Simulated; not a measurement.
# Which axis? Three views of Cs₂S

Cs₂S in the orthorhombic space group Pnma, a = 8.800 Å, b = 5.463 Å and c = 10.552 Å. This is the relaxed structure, by PBE.

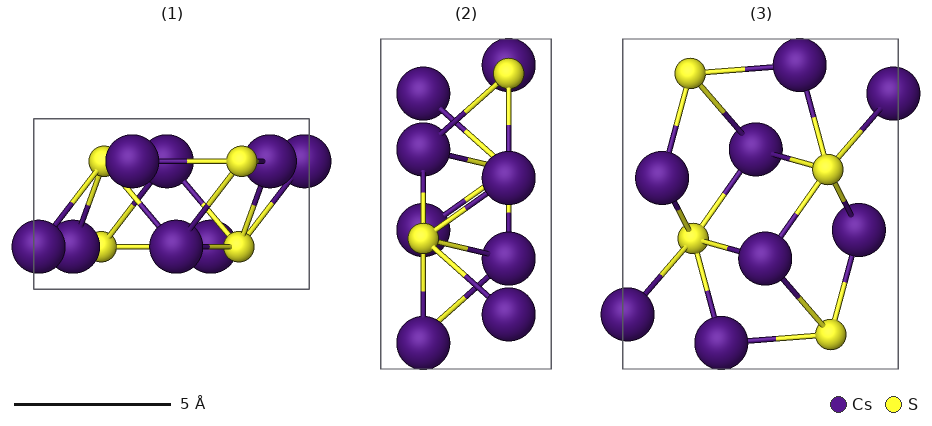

## Read from the plot

1. Panel (1) looks down which axis?
2. Panel (2) looks down which axis?
3. Panel (3) looks down which axis?

## Answers

1. Down c: its outline is spanned by a and b (8.80 by 5.46 Å), which the scale bar confirms.
2. Down a: its outline is spanned by b and c (5.46 by 10.55 Å), which the scale bar confirms.
3. Down b: its outline is spanned by a and c (8.80 by 10.55 Å), which the scale bar confirms.

The run says nothing on whether this crystal structure is the stable one.

Cost of the run (cell relaxation, PBE, Cs2S, 12 atoms, k-mesh 3×5×3, cutoff 420 eV): 39 s of wall time on 1 thread of AMD EPYC 9R45 (Zen 5), shared host.
